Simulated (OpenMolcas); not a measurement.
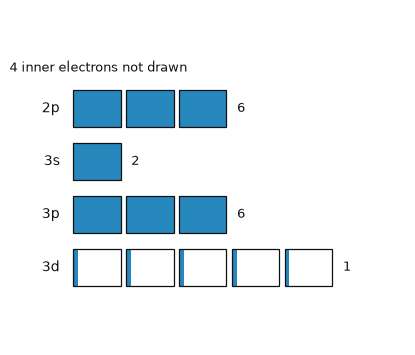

**Figure 1.** The outer shells of the leading configuration of the lowest level: a box for each of the 2l + 1 orbitals, shaded by the share of the shell that is filled, with the electron count at the right.

## V⁴⁺: multiconfigurational calculation

- system: V⁴⁺, among 6 point charges of −2.2 e at 1.88 Å, tetragonal octahedron (D4h), axial distortion 0.87, whose field is part of the energies.
- method: state-averaged CASSCF, active space 1 electron in the shell 3d, basis ANO-RCC-VTZP, DKH2 scalar Hamiltonian, spin-orbit coupling by RASSI with atomic mean-field integrals (OpenMolcas)

**Input file**
```
&GATEWAY
Coord
1

V 0.0 0.0 0.0
Basis=ANO-RCC-VTZP
Group=XYZ
NoMove
AngMom=0.0 0.0 0.0
AMFI
XField
3 Angstrom 0
1.880000 0.000000 0.000000 -2.200000
0.000000 1.880000 0.000000 -2.200000
0.000000 0.000000 1.635600 -2.200000
&SEWARD
&RASSCF
FileOrb=start.orb
Symmetry=1
Spin=2
nActEl=1 0 0
Inactive=3 6
Ras2=5 0
CIRoot=5 5 1
SDav=5
CIMx=300
Iter=120 100
PrWF=0.3
OrbListing=Nothing
MaxOrb=0
SupSym
1
15 4 5 6 7 8 12 13 14 15 16 17 18 19 20 21
0
LevShft=1.5
>>> COPY $Project.JobIph JOB001
&RASSI
NrOfJobIphs=1 5
1 2 3 4 5
IphNames
JOB001
EJob
SpinOrbit
DIPRint=1.0
SOCoupling=1000.0
Subsets=2
Property=9
'ANGMOM' 1 'ANGMOM' 2 'ANGMOM' 3 'MLTPL  1' 1 'MLTPL  1' 2 'MLTPL  1' 3
'AMFI' 1 'AMFI' 2 'AMFI' 3
SOProperty=3
'ANGMOM' 1 'ANGMOM' 2 'ANGMOM' 3
```

The file start.orb holds starting orbitals from an earlier step. A driver script formed the levels outside the program, from RASSI's spin-orbit matrix and the active-space energies, averaged over the components of each term or state.

**Log (extracts)**
```
--- SEWARD ---
Basis set label: V.ANO-RCC...6S5P3D2F1G.

      Electronic valence basis set:
      ------------------
      Associated Effective Charge  23.000000 au
      Associated Actual Charge     23.000000 au
      Nuclear Model: Point charge

      Shell  nPrim  nBasis  Cartesian Spherical Contaminant
         s      21       6        X
         p      15       5        X
         d      10       3                 X
         f       6       2                 X
         g       4       1                 X
                  Relativistic Douglas-Kroll-Hess integrals:
                    - DKH order of Hamiltonian: 2
                    - DKH order of Properties : 0
                  Atomic mean-field integrals
--- RASSCF ---
Wave function specifications:
      -----------------------------

      Number of closed shell electrons          18
      Number of electrons in active shells       1
      Max number of holes in RAS1 space          0
      Max nr of electrons in RAS3 space          0
      Number of inactive orbitals                9
      Number of active orbitals                  5
      Number of secondary orbitals              45
      Spin quantum number                      0.5
      State symmetry                             1
Orbital specifications:
      -----------------------

      Symmetry species                           1   2
                                                ag  au
      Frozen orbitals                            0   0
      Inactive orbitals                          3   6
      Active orbitals                            5   0
      RAS1 orbitals                              0   0
      RAS2 orbitals                              5   0
      RAS3 orbitals                              0   0
      Secondary orbitals                        22  23
      Deleted orbitals                           0   0
      Number of basis functions                 30  29
      Number of CSFs                             5
      Number of root(s) required                 5
      Iter CI   SX   CI       RASSCF       Energy    max ROT     max BLB   max BLB  Level Ln srch  Step   QN
          iter iter root      energy       change     param      element    value   shift minimum  type update
 Nr of preliminary CI iterations:   1
        1   1   10    0  -960.03410824    0.00E+00  -2.17E-01*   6  12 2 -5.66E-01*  0.91   0.00    SX    NO
        2   1   10    0  -960.28584218   -2.52E-01*  8.62E-02    5  14 2 -6.51E-02*  0.96   0.00    SX    NO
        3   1    9    0  -960.30089093   -1.50E-02* -3.39E-02    6  15 2 -2.49E-02*  0.99   0.00    SX    NO
        4   1    9    0  -960.30326880   -2.38E-03*  1.56E-02    6  15 2 -8.44E-03*  1.00   0.00    SX    NO
        5   1    8    0  -960.30370212   -4.33E-04*  1.16E-02    6  15 2 -2.88E-03*  1.01   1.78    LS   YES
        6   1    7    0  -960.30380528   -1.03E-04* -2.31E-03    5  14 2  1.35E-03*  1.01   1.05    QN   YES
        7   1    7    0  -960.30381110   -5.83E-06*  1.44E-03    5  14 2  5.44E-04*  1.01   1.63    LS   YES
        8   1    7    0  -960.30381212   -1.01E-06*  4.94E-04    6  12 2  1.38E-04*  1.01   1.00    QN   YES
        9   1    6    0  -960.30381226   -1.46E-07* -9.07E-05    3   9 1  4.20E-05   1.01   1.13    QN   YES
       10   1    5    0  -960.30381227   -5.89E-09   2.22E-05    6   9 2  1.48E-05   1.01   1.26    QN   YES
      Convergence after 10 iterations
       11   1    5    0  -960.30381227   -5.31E-10   2.22E-05    6   9 2  1.77E-06   1.01   1.26    QN   YES
      Natural orbitals and occupation numbers for root  1
      sym 1:   1.000000   0.000000   0.000000   0.000000   0.000000
      Natural orbitals and occupation numbers for root  2
      sym 1:  -0.000000   1.000000   0.000000  -0.000000   0.000000
      Natural orbitals and occupation numbers for root  3
      sym 1:  -0.000000   1.000000   0.000000  -0.000000   0.000000
::    RASSCF root number  1 Total energy:   -960.33271108
::    RASSCF root number  2 Total energy:   -960.31009706
::    RASSCF root number  3 Total energy:   -960.31009706
::    RASSCF root number  4 Total energy:   -960.30499075
::    RASSCF root number  5 Total energy:   -960.26116540
--- RASSI ---
SPIN-FREE ENERGIES:
  (Shifted by EMIN (a.u.) =       -960.3327110795)

 SF State       Relative EMIN(au)   Rel lowest level(eV)    D:o, cm**(-1)      L_eff

     1             0.0000000000        0.0000000000              0.0000         2.0
     2             0.0226140181        0.6153587821           4963.2033         2.0
     3             0.0226140181        0.6153587821           4963.2033         2.0
     4             0.0277203300        0.7543086075           6083.9092         2.0
     5             0.0715456828        1.9468572102          15702.4624         2.0
     Dipole printing threshold changed to   1.00000000E+00
Eigenvalues of complex Hamiltonian:
   -----------------------------------
  (Shifted by EMIN (a.u.) =       -960.3327110795)

 SO State       Relative EMIN(au)   Rel lowest level(eV)    D:o, cm**(-1)     J-value

     1            -0.0000695101        0.0000000000              0.0000         1.1
     2            -0.0000695101        0.0000000000              0.0000         1.1
     3             0.0220351053        0.6014972279           4851.4023         1.9
     4             0.0220351053        0.6014972279           4851.4023         1.9
     5             0.0230635667        0.6294830882           5077.1235         1.8
     6             0.0230635667        0.6294830882           5077.1235         1.8
     7             0.0278812967        0.7605802000           6134.4930         1.3
     8             0.0278812967        0.7605802000           6134.4930         1.3
     9             0.0715835906        1.9497802010          15726.0379         2.1
    10             0.0715835906        1.9497802010          15726.0379         2.1
Weights of the five most important spin-orbit-free states for each spin-orbit state.

 SO State  Total energy (au)           Spin-free states, spin, and weights
 -------------------------------------------------------------------------------------------------------
    1        -0.000070       1 0.5  0.9972    4 0.5  0.0016    3 0.5  0.0006    2 0.5  0.0006    5 0.5  0.0000
    2        -0.000070       1 0.5  0.9972    4 0.5  0.0016    3 0.5  0.0006    2 0.5  0.0006    5 0.5  0.0000
    3         0.022035       2 0.5  0.4996    3 0.5  0.4996    5 0.5  0.0008    4 0.5  0.0000    1 0.5  0.0000
    4         0.022035       2 0.5  0.4996    3 0.5  0.4996    5 0.5  0.0008    4 0.5  0.0000    1 0.5  0.0000
    5         0.023064       3 0.5  0.4872    2 0.5  0.4872    4 0.5  0.0241    1 0.5  0.0016    5 0.5  0.0000
    6         0.023064       3 0.5  0.4872    2 0.5  0.4872    4 0.5  0.0241    1 0.5  0.0016    5 0.5  0.0000
    7         0.027881       4 0.5  0.9743    2 0.5  0.0123    3 0.5  0.0123    1 0.5  0.0012    5 0.5  0.0000
    8         0.027881       4 0.5  0.9743    2 0.5  0.0123    3 0.5  0.0123    1 0.5  0.0012    5 0.5  0.0000
    9         0.071584       5 0.5  0.9992    2 0.5  0.0004    3 0.5  0.0004    1 0.5  0.0000    4 0.5  0.0000
   10         0.071584       5 0.5  0.9992    2 0.5  0.0004    3 0.5  0.0004    1 0.5  0.0000    4 0.5  0.0000
 -------------------------------------------------------------------------------------------------------
```

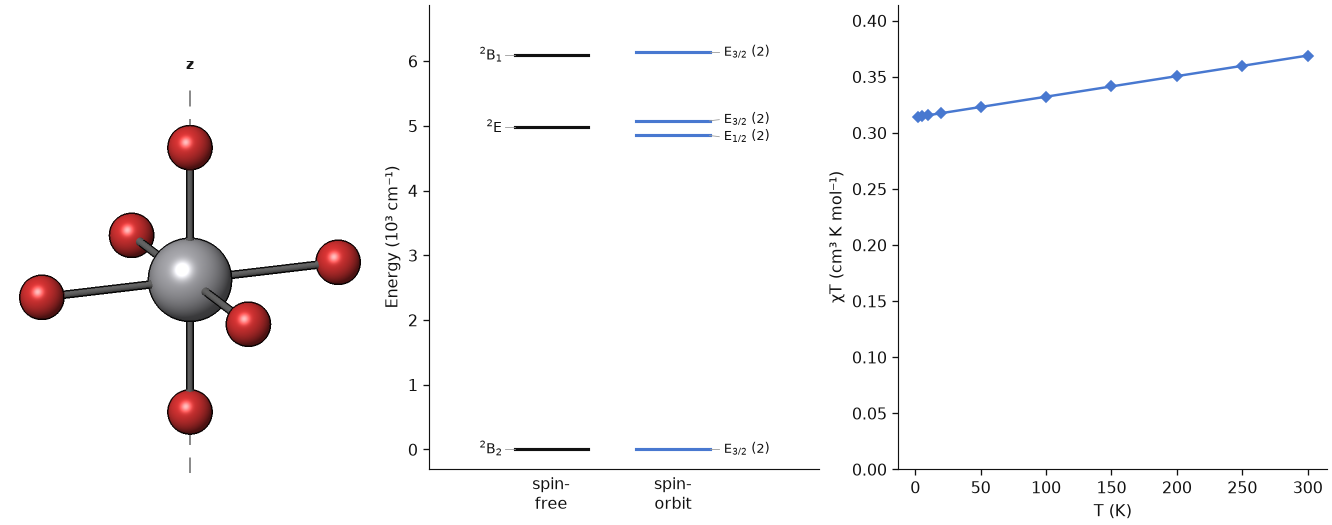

**Figure 2.** V⁴⁺ (3d) among 6 point charges of −2.2 e at 1.88 Å, arranged as: tetragonal octahedron (D4h), axial distortion 0.87, with its levels and susceptibility. Labels give the representation in O, Td, D4 or D3 as the site allows (double group for half-integer spin) where it could be assigned and, in brackets, the degeneracy; spin-free states, where drawn, share the zero of the spin-orbit levels. Powder susceptibility by Van Vleck's formula. The ground level is E₃/₂, a Kramers doublet, 100 % from states of spin multiplicity 2. Its principal g values are 1.68, 1.90 and 1.90. The next level lies at 4,850 cm⁻¹ (E₁/₂). The lowest spin-free state is ²B₂, from the free-ion D term; of the same spin there follow at 4,960 cm⁻¹ (²E) and 6,080 cm⁻¹ (²B₁) above it. χT is 0.314 cm³ K mol⁻¹ at 2 K and 0.369 at 300 K, an effective moment of 1.72 μB.

**Results in brief**

| quantity | value |
| --- | --- |
| outcome | converged |
| energy of the lowest spin-free term | −960.33271 hartree |
| energy of the lowest spin-orbit level | −960.33278 hartree |
| largest spread among components of a term | 0.0 cm⁻¹ |
| hardware | 1 CPU thread, shared host |
| wall time | 8.9 s |

**Remarks**

Limits: point charges lack covalency, field too small at true ligand charges.
